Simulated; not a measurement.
**From HSE06 to G0W0: HfNCl (layers cut from the bulk crystal)**

How far does one-shot GW move the HSE06 gap of HfNCl (layers cut from the bulk crystal)?

Main program and level: unnamed code; HSE06, then G0W0 on it, plane waves, PAW.

## 1. Starting point

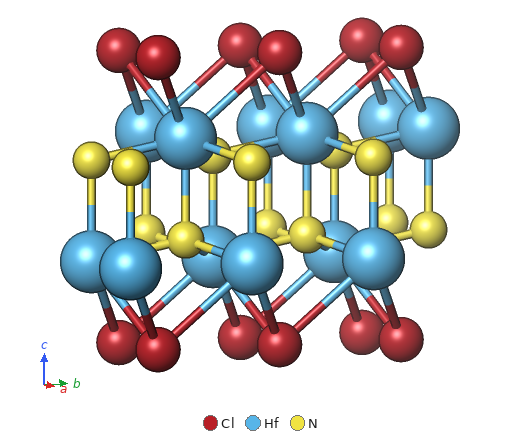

Start, viewed from the side, with the c axis up; chlorine red, hafnium blue, nitrogen yellow. 2×3×1 cells are drawn.

The cell holds 6 atoms: 2 Cl, 2 Hf and 2 N. Cell: a = 3.575 Å, b = 3.575 Å, c = 35.700 Å, α = 90.0°, β = 90.0°, γ = 120.0°. It derives from HfNCl. Vacuum lies along c.

The structure was relaxed with PBE-D3(BJ). The runs that relaxed it are not among those shown. Spin-orbit coupling is left out unless a step names it. The Coulomb interaction is cut off across the vacuum.

## 2. HSE06 levels on the mesh and at the corners of the zone

The screened hybrid is the usual rung above semilocal functionals: a quarter of exact exchange, cut off beyond a few ångström.

This step: DFT, HSE06, plane waves, PAW; PAW set soft_1.

File input.yaml:

```yaml
crystal:
  lattice:
    - [3.5745666342, 0.0, 0.0]
    - [-1.7872833171, 3.0956655128, 0.0]
    - [0.0, 0.0, 35.7]
  atoms:
    - { symbol: Cl, position: [0.6085988833, 0.3914011167, 0.4126051116] }
    - { symbol: Hf, position: [0.9419322167, 0.0580677833, 0.4633982481] }
    - { symbol: "N", position: [0.27526555, 0.72473445, 0.4759285467] }
    - { symbol: "N", position: [0.9419322167, 0.0580677833, 0.5240714533] }
    - { symbol: Hf, position: [0.27526555, 0.72473445, 0.5366017519] }
    - { symbol: Cl, position: [0.6085988833, 0.3914011167, 0.5873948884] }
  periodic: [true, true, false]
kpoints:
  mp_grid: { grid: [6, 6, 1] }
  band_path:
    path:
      - [0.0, 0.0, 0.0]
      - [0.5, 0.0, 0.0]
      - [0.3333333333, 0.3333333333, 0.0]
      - [0.05, 0.0, 0.0]
    npoints: 1
hamiltonian:
  xc: hse06
  pseudopotentials: { kind: paw, paw: { folder: soft_1 } }
scf:
  occupations: { method: fixed }
  n_extra_bands: 6
  convergence: { dr2_threshold: 1.0e-10 }
output:
  eigenvalues: true
```

The run is started by

```sh
$ dft run input.yaml --threads 4 --pin off --max-ram 17510MiB --backend cpu --events-out ev --progress --plain --runs-dir out
```

Numbers of over 12 decimals in the logs are rounded to 6 here.

The log of the run:

```text
scf.n_extra_bands = 6 over 38 filled bands (N_el = 76.0): the run solves 44 bands
Engine: dft, aarch64-unknown-linux-gnu
Pseudopotentials: kind: paw
Pseudopotential: Cl, paw, valence charge 7, recommended cutoff 420 eV (normal), soft_1/Cl.paw
Pseudopotential: Hf, paw, valence charge 26, recommended cutoff 420 eV (normal), soft_1/Hf.paw
Pseudopotential: N, paw, valence charge 5, recommended cutoff 420 eV (normal), soft_1/N.paw
Functional definition: HSE06
  parameter a = 0.25
  parameter omega = 0.11/bohr
  exchange = pbe_x - a*pbe_x_sr(omega) + a*exact_x_sr(omega)
  correlation = pbe_c
davidson cushion auto → on  (no smearing: the cushion is to keep the highest requested band from converging to the state above it; pin scf.eigensolver.cushion to override)
Crystal: 6 atoms, lattice volume = 395.044 Å³
Basis set: ecut = 420 eV, 7613 PW (Γ)
Bands: 44, of which v1, the nominal top of the filled ones, is band 38 counted from 1 (37 counted from 0)
Symmetry: 12 space group operations
Space group: P-3m1 (ITA 164), of the structure as read, at distance tolerance 7.3e-5 Å
k-points: 7 of 36
Non-local potential: Cl, projectors of the file, l = 0: 2, l = 1: 2, l = 2: 1
Non-local potential: Hf, projectors of the file, l = 0: 3, l = 1: 2, l = 2: 2, l = 3: 3
Non-local potential: N, projectors of the file, l = 0: 2, l = 1: 2, l = 2: 1
PAW form: soft (Blöchl's): semilocal exchange-correlation on the pseudo side does not see the compensation charge
PAW frozen core: Cl, regenerated for the run's functional, and the local potential with it (the file was generated under x = pbe(κ = 0.804, μ = 0.219515), c = pbe(β = 0.066725))
PAW frozen core: Hf, regenerated for the run's functional, and the local potential with it (the file was generated under x = pbe(κ = 0.804, μ = 0.219515), c = pbe(β = 0.066725))
PAW frozen core: N, regenerated for the run's functional, and the local potential with it (the file was generated under x = pbe(κ = 0.804, μ = 0.219515), c = pbe(β = 0.066725))
PAW one-centre angular grid: Cl, 110 points (default); XC on 64 Gauss nodes
PAW one-centre angular grid: Hf, 590 points (default); XC on 64 Gauss nodes
PAW one-centre angular grid: N, 110 points (default); XC on 64 Gauss nodes
Initial density: superposition of atomic densities (neutral atoms: chi_scale 0, normalization atom)
Initial wavefunctions: pseudopotential atomic-orbital guess
Functional: x = pbe(κ = 0.804, μ = 0.219515), c = pbe(β = 0.066725), warm-up for x = pbe(κ = 0.804, μ = 0.219515) + 0.25 (exact − pbe) at short range (hse, ω = 0.207870 Å⁻¹), c = pbe(β = 0.066725); HSE06 as pw.x's `hse` composes it (authors' and Libxc's form: `xc: wpbeh`)
iter 1 solved again at ethr=3.70e-2 eV; its pass at ethr=1.00e-1 eV (dr2=2.81e1 eV) is discarded
SCF iter   1: F=—  HF=-34389.447118 eV  |F-HF|=—  |Δ(HF+E_count)|=         —  Δρ=7.22e-2  dr2=2.82e1  ethr=3.70e-2  ⟨swp⟩=2.3  Hψ=1518  notcnv=0
preconditioner: auto → none  [insulator: Δε(μ)=2.878 eV  Ē_g=16.291 eV  n_scr=52 (ndim 8)  ℏωp=15.9 eV  f_vac=0.739]
SCF iter   2: F=—  HF=-34387.427464 eV  |F-HF|=—  |Δ(HF+E_count)|=    2.02e0  Δρ=7.03e-2  dr2=2.55e1  ethr=3.70e-2  ⟨swp⟩=5.0  Hψ=812  notcnv=0
iter 3 solved again at ethr=1.26e-3 eV; its pass at ethr=3.35e-2 eV (dr2=9.54e-1 eV) is discarded
SCF iter   3: F=—  HF=-34382.500874 eV  |F-HF|=—  |Δ(HF+E_count)|=    4.93e0  Δρ=1.28e-2  dr2=9.83e-1  ethr=1.26e-3  ⟨swp⟩=3.3  Hψ=1506  notcnv=0
SCF iter   4: F=—  HF=-34382.346615 eV  |F-HF|=—  |Δ(HF+E_count)|=   1.54e-1  Δρ=8.06e-3  dr2=1.53e-1  ethr=1.26e-3  ⟨swp⟩=3.3  Hψ=737  notcnv=0
SCF iter   5: F=—  HF=-34382.354899 eV  |F-HF|=—  |Δ(HF+E_count)|=   8.28e-3  Δρ=3.07e-3  dr2=5.63e-2  ethr=2.02e-4  ⟨swp⟩=4.0  Hψ=870  notcnv=0
SCF iter   6: F=—  HF=-34382.340467 eV  |F-HF|=—  |Δ(HF+E_count)|=   1.44e-2  Δρ=9.31e-4  dr2=6.18e-3  ethr=7.41e-5  ⟨swp⟩=3.0  Hψ=730  notcnv=0
SCF iter   7: F=—  HF=-34382.339694 eV  |F-HF|=—  |Δ(HF+E_count)|=   7.73e-4  Δρ=4.17e-4  dr2=1.24e-3  ethr=8.13e-6  ⟨swp⟩=4.1  Hψ=986  notcnv=0
SCF iter   8: F=-34382.339328 eV  HF=-34382.339468 eV  |F-HF|=1.40e-4  |Δ(HF+E_count)|=   2.25e-4  Δρ=1.53e-4  dr2=1.65e-4  ethr=1.63e-6  ⟨swp⟩=3.1  Hψ=711  notcnv=0
SCF 1 stopped early in 8 iterations: F = -34382.339328 eV  dr2 = 1.65e-4
  greatest PAW one-centre occupation: 0.999 electrons in one spin orbital (limit 2), on the Hf atom at site 4 (counted from 0), in its partial waves of l = 0
Initial density: handed on by an earlier stage of this run
Initial wavefunctions: those handed on with the density
Functional: x = pbe(κ = 0.804, μ = 0.219515) + 0.25 (exact − pbe) at short range (hse, ω = 0.207870 Å⁻¹), c = pbe(β = 0.066725); HSE06 as pw.x's `hse` composes it (authors' and Libxc's form: `xc: wpbeh`)
Exchange kernel: α = 0.2500, screened, ω = 0.2079 Å⁻¹, Wigner–Seitz truncation, v(0) = 1046.2465 eV·Å³, q-mesh 6×6×1, nearest image of the exchange supercell L = 21.45 Å, pair-density grid 24×24×240, without the augmentation charges, whose exchange is taken in its separable form by FFT convolution over the k-point mesh (the finest that the files' search goes to), smooth part of the exact exchange by density-matrix convolution
Frozen-core exchange: fock
[...]
preconditioner: auto → none  [insulator: Δε(μ)=3.450 eV  Ē_g=15.974 eV  n_scr=52 (ndim 8)  ℏωp=14.5 eV  f_vac=0.742]
[...]
SCF iter   6: F=—  HF=-34384.504708 eV  |F-HF|=—  |Δ(HF+E_count)|=   7.16e-4  Δρ=1.78e-4  dr2=1.77e-4  ethr=1.86e-8  ⟨swp⟩=5.9  Hψ=1293  notcnv=0
SCF iter   7: F=-34384.504654 eV  HF=-34384.504655 eV  |F-HF|=1.42e-6  |Δ(HF+E_count)|=   5.30e-5  Δρ=1.74e-5  dr2=3.61e-6  ethr=1.86e-8  ⟨swp⟩=4.3  Hψ=1067  notcnv=0
SCF 2 stopped early in 7 iterations: F = -34384.504654 eV  dr2 = 3.61e-6
  greatest PAW one-centre occupation: 1.001 electrons in one spin orbital (limit 2), on the Hf atom at site 4 (counted from 0), in its partial waves of l = 0
hybrid outer 1: dexx = +3.453e-2 eV, tail = 1.76e-3 eV
Exchange kernel: α = 0.2500, screened, ω = 0.2079 Å⁻¹, Wigner–Seitz truncation, v(0) = 1046.2465 eV·Å³, q-mesh 6×6×1, nearest image of the exchange supercell L = 21.45 Å, pair-density grid 24×24×240, without the augmentation charges, whose exchange is taken in its separable form by FFT convolution over the k-point mesh (the finest that the files' search goes to), smooth part of the exact exchange by density-matrix convolution
Frozen-core exchange: fock
SCF iter   1: F=—  HF=-34384.503735 eV  |F-HF|=—  |Δ(HF+E_count)|=         —  Δρ=4.54e-5  dr2=5.48e-6  ethr=1.16e-5  ⟨swp⟩=2.1  Hψ=680  notcnv=0
preconditioner: auto → none  [insulator: Δε(μ)=3.377 eV  Ē_g=15.681 eV  n_scr=52 (ndim 8)  ℏωp=14.5 eV  f_vac=0.742]
SCF iter   2: F=—  HF=-34384.503743 eV  |F-HF|=—  |Δ(HF+E_count)|=   8.33e-6  Δρ=1.94e-5  dr2=1.12e-6  ethr=6.50e-9  ⟨swp⟩=6.1  Hψ=1281  notcnv=0
SCF iter   3: F=—  HF=-34384.503743 eV  |F-HF|=—  |Δ(HF+E_count)|=   3.43e-7  Δρ=7.71e-6  dr2=1.59e-7  ethr=1.21e-9  ⟨swp⟩=3.3  Hψ=908  notcnv=0
SCF iter   4: F=—  HF=-34384.503743 eV  |F-HF|=—  |Δ(HF+E_count)|=   6.18e-7  Δρ=2.76e-6  dr2=3.09e-8  ethr=1.28e-10  ⟨swp⟩=6.7  Hψ=1128  notcnv=0  defer=3
iter 5 solved again at ethr=3.39e-12 eV; its pass at ethr=3.79e-11 eV (dr2=2.58e-9 eV) is discarded
SCF iter   5: F=—  HF=-34384.503743 eV  |F-HF|=—  |Δ(HF+E_count)|=   8.25e-9  Δρ=6.00e-7  dr2=3.61e-9  ethr=3.39e-12  ⟨swp⟩=3.1  Hψ=1599  notcnv=0
SCF iter   6: F=—  HF=-34384.503743 eV  |F-HF|=—  |Δ(HF+E_count)|=   1.31e-8  Δρ=3.16e-7  dr2=8.67e-10  ethr=3.33e-12  ⟨swp⟩=7.0  Hψ=988  notcnv=0  defer=15
SCF iter   7: F=-34384.503743 eV  HF=-34384.503743 eV  |F-HF|=3.64e-11  |Δ(HF+E_count)|=  2.62e-10  Δρ=7.30e-8  dr2=8.09e-11  ethr=1.92e-12 (applied; sched 1.10e-12)  ⟨swp⟩=4.7  Hψ=816  notcnv=0  defer=3
SCF 3 converged in 7 iterations: F = -34384.503743 eV  dr2 = 8.09e-11
hybrid outer 2: dexx = +3.754e-6 eV, tail = 1.78e-7 eV, Δε = 7.26e-3 eV (about 2.45e-4 eV left of the loop's levels)
NSCF: frozen V_eff on 4 k-points
hybrid SCF converged: 2 outer / 14 inner (+8 warm-up), last move |dexx| = 3.75e-6 eV, tail = 1.78e-7 eV
Stability not checked: this state was not tested for a lower state beside it, because the functional holds exact exchange (a hybrid, or Hartree-Fock), whose exchange loop this test does not read (fock_operator; see scf.lower_state_search)
Free energy (F): -34384.503743 eV
Frozen-core exchange: fock
Harris-Foulkes:  -34384.503743 eV  (|F-HF|=3.64e-11)
Internal energy: -34384.503743 eV  (E = F + TS)
E sigma→0 (E₀):  -34384.503743 eV
Fermi energy:    -7.437041 eV
--- Per-component energies (eV) ---
  E_band       = -1777.306730
  E_kinetic    = 1369.965490
  E_local      = -338352.431345  (includes V_loc(G=0)·N_el)
  E_nonlocal   = 225.498436
  E_hartree    = 168094.168262
  E_xc         = -689.706961
  E_vxc        = -708.417490  (∫ρ·V_xc dr)
  E_exx        = -288.461060  (= α·E_x^exact, valence–valence)
  E_paw        = -16836.890601  (= ΣΔE_a)
  E_vpaw       = 76.663321  (= ΣTr[D̂ρ^β])
  E_aug_tail   = 0.002011  (compensation charges beyond the density's cutoff)
  E_ewald      = 152091.314154
  E_core_change = 2.037871  (= ΣΔE_core)
  E_smearing   = -0.000000  (= −TS)
  E_closure    = -0.000000  (closes the sum)
  Σ components = -34384.503743   (vs F -34384.503743, Δ=7.28e-12)
--- Band table (eV; the first three rows and the last of 7) ---
  k-point 0: bands = [... 34 lower, -8.9285, -8.8986, -8.8986, -7.4370, -2.7102, -2.7102, -2.4427, -1.4942, ... 2 higher]
  k-point 1: bands = [... 34 lower, -9.2987, -9.2889, -8.9215, -7.6108, -2.5887, -2.5340, -2.0270, -1.2586, ... 2 higher]
  k-point 2: bands = [... 34 lower, -9.5987, -9.1020, -8.7067, -8.0366, -2.2319, -2.1499, -1.5918, -0.8568, ... 2 higher]
  k-point 6: bands = [... 34 lower, -9.8980, -8.9084, -8.9084, -7.7026, -4.0591, -2.7177, -0.7911, -0.7911, ... 2 higher]
  the weakly bound empty levels are not read free of the cell's end (exact_exchange)
```

Wall time 1.9 min (4 threads of Arm Neoverse V2, shared host); peak memory 6.4 GiB; 7 min of CPU time.

Numbers from this step:

| Property | Result |
| --- | --- |
| gap | 3.378 eV |
| valence top at | Γ |
| conduction bottom at | K |
| least direct gap | 3.644 eV |
| cell height | 35.7 Å |
| thickness between outer atoms | 6.240 Å |
| ionisation potential (top face) | 7.437 eV |
| electron affinity (top face) | 4.059 eV |
| exact-exchange fraction | 0.25 |

The gap is indirect, with the least direct gap 0.27 eV higher.

(Part 1 of 2 ends here.)

[Paths, hosts, dates, memory and timing lines, banners, echoed tables and standing remarks are left out of the program output.]

[Logs are printed without paths, hosts, clocks, repeated set-up lines and the standing remarks that a program may print on its own settings, such as how far it seeks lower states.]

[Runs of the session that timed out or met a known fault of the program may be left out.]

[Cells called generated may have been cut or substituted from an entry of the Crystallography Open Database or the Materials Project.]

[Hosts, paths, dates, database ids (printed as entryN), source tags and the programs' standing remarks are cut or masked in the printed files.]
